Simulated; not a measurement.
# The band structure of GdTiSi by spin

GdTiSi, tetragonal, space group P4/nmm (No. 129); a = 4.046 Å and c = 7.640 Å. Computed with LDA (a plane-wave cutoff of 420 eV and 8 × 8 × 6 k-points). The cell of 6 atoms carries a moment of 14.10 μB. Zero is the Fermi level, the same for both spins.

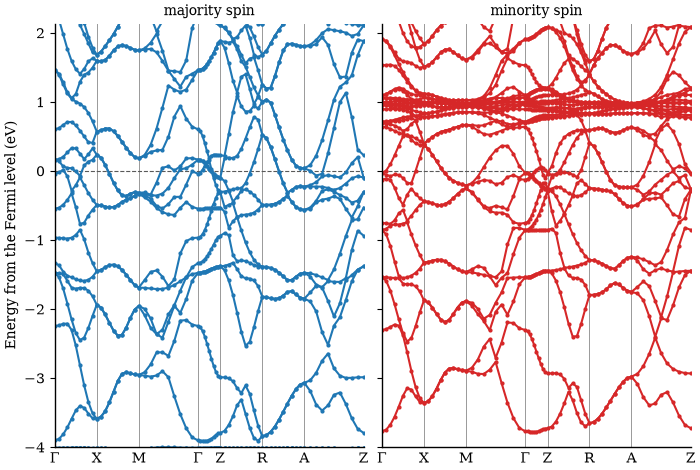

Four majority bands cross the Fermi level. Three minority bands cross the Fermi level. The bands are those of this one magnetic state; whether another order of the moments lies lower isn't tested here.

The run (SCF, bands and DOS, LDA, spin-polarised, GdTiSi, 6 atoms, k-mesh 8×8×6, cutoff 420 eV, dense mesh 14×14×8) took 48 s on 4 threads of Arm Neoverse V2, shared host.
